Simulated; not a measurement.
**InGaN2: symmetry broken, then relaxed**

Aim: for InGaN2, relax the cell and break the symmetry and see whether a relaxation comes back.

Method: DFT r2SCAN, scalar-relativistic, plane waves, PAW.

## 1. The system as given

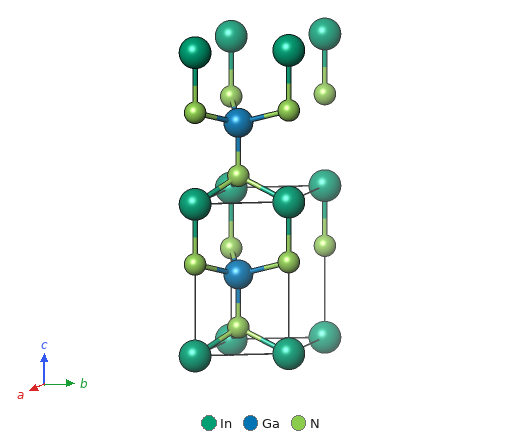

The starting structure, seen slightly off an axis (indium teal, gallium blue, nitrogen green). 1×1×2 cells are drawn. Atoms on the faces are drawn again on the opposite ones.

As a file:

```
In Ga N
1.0
     3.39929    0.00000    0.00000
    -1.69964    2.94387    0.00000
     0.00000    0.00000    5.55161
In Ga N
1 1 2
Direct
  0.00000 0.00000 0.99840
  0.66667 0.33333 0.49536
  0.66667 0.33333 0.14562
  0.00000 0.00000 0.60222
```

Source of the structure: the Materials Project (structure only).

## 2. Quick check of gap, pressure and forces

The input, input.yaml:

```yaml
crystal:
  lattice:
    - [3.3992882054, 0.0, 0.0]
    - [-1.6996441027, 2.9438699407, 0.0]
    - [0.0, 0.0, 5.551613]
  atoms:
    - { symbol: In, position: [0.0, 0.0, 0.998402] }
    - { symbol: Ga, position: [0.66666667, 0.33333333, 0.495356] }
    - { symbol: "N", position: [0.66666667, 0.33333333, 0.145617] }
    - { symbol: "N", position: [0.0, 0.0, 0.602224] }
basis:
  ecutwfc: 500
kpoints:
  mp_grid: { grid: [6, 6, 4] }
hamiltonian:
  xc: r2scan
scf:
  occupations: { method: gaussian, width: 0.1 }
output:
  forces: true
  stress: true
  eigenvalues: true
```

Launch:

```
> dft run input.yaml --threads 2 --pin off --max-ram 5120MiB --backend cpu --events-out ev --progress --plain --runs-dir out
```

Log, shortened:

```text
[...]
SCF converged after 7 iterations
Free energy (F): -10172.849425 eV
[...]
E sigma→0 (E₀):  -10172.849425 eV
Entropy (-TS):   -0.000001 eV (-0.000 meV/atom)
Fermi energy:    9.276908 eV
[...]
--- Forces (eV/Å), atoms counted from 1 ---
  atom   1  In     0.00000000     0.00000000     0.05022857
  atom   2  Ga     0.00000000    -0.00000000    -0.05474245
  atom   3  N      0.00000000     0.00000000    -0.01716531
  atom   4  N      0.00000000     0.00000000     0.02172177
[...]
--- Stress (GPa, compression-positive) ---
       -4.922676       0.000000      -0.000000
        0.000000      -4.922676       0.000000
       -0.000000       0.000000      -4.727406
  P = ⅓ Tr σ = -4.8576 GPa (-48.576 kbar)
--- Band table (eV; the first three rows and the last of 24) ---
  k-point 0: bands = ["-6.8807", "-6.5674", "-5.1123", "-5.1123", "-5.0631", "-4.9627", "-4.9627", "-4.8161", "-4.8161", "-4.4453", "-4.4453", "-3.2513", "2.5518", "7.8205", "7.8205", "8.7168", "9.0004", "9.0004", "9.5414", "12.6235", "17.0057", "18.5494"]
[...]
```

Run time: 3.7 s. Hardware: 2 threads of Arm Neoverse V2, shared host; peak memory 0.47 GiB.

The probe gives pressure -4.9 GPa, largest force 0.05 eV/Å, gap on this mesh 0.54 eV. By this gap the next run takes a mesh of 12×12×6 and a smearing of 0.02 eV.

(Continued in part 2 of 4.)
